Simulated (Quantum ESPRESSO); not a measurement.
# XANES of OsSi at the Si K edge

OsSi, cubic, space group Pm3̄m (No. 221), with a = 2.938 Å. The nearest neighbours of the Si atom in question are eight Os at 2.54 Å and six Si at 2.94 Å. The Si K edge was computed with LDA in Quantum ESPRESSO's XSpectra, from dipole transitions into the empty bands. One of the 16 atoms of the repeated cell carries a core hole, and the excited electron sits in the lowest empty state. The lines are broadened by a Lorentzian of 0.4 eV half width that widens to 1.75 eV at 25 eV.

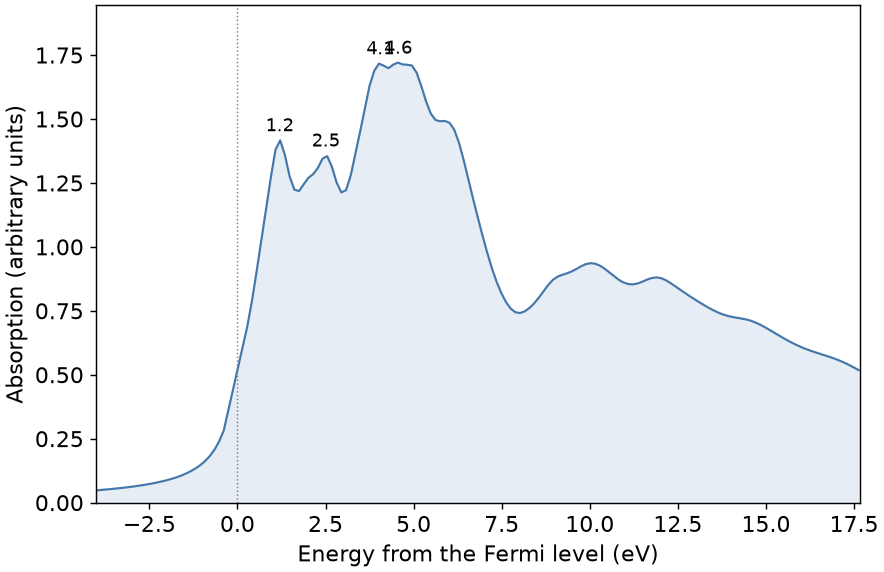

The highest maxima, equal to within 3 %, lie 4.1 and 4.6 eV above the Fermi level, with others at 1.2 eV, 2.5 eV, 10.0 eV and 11.9 eV. It climbs through half its greatest height at 0.5 eV. The holes repeat every 5.9 Å, close enough that they may still act on each other. At the upper end the intensity may be too low, as the partial waves used there are incomplete. The structure is taken as given: this run doesn't tell whether it is the form that the compound takes at room conditions.

Wall times of the underlying runs (LDA, SiOs, cutoff 54 Ry), all on 4 MPI ranks of Arm Neoverse V2, shared host:

| program | run | atoms | k-mesh | core hole | wall time |
| --- | --- | --- | --- | --- | --- |
| Quantum ESPRESSO's pw.x | SCF | 2 | 9×9×9 | – | 2.3 s |
| Quantum ESPRESSO's pw.x | SCF | 16 | 5×5×5 | XCH | 63 s |
| Quantum ESPRESSO's xspectra.x | absorption spectrum | 16 | 5×5×5 | XCH | 4.8 min |

Each time is that of one step. Some steps read the files of earlier runs, which need not all be listed here.

[This study's Quantum ESPRESSO runs used version 7.5.]
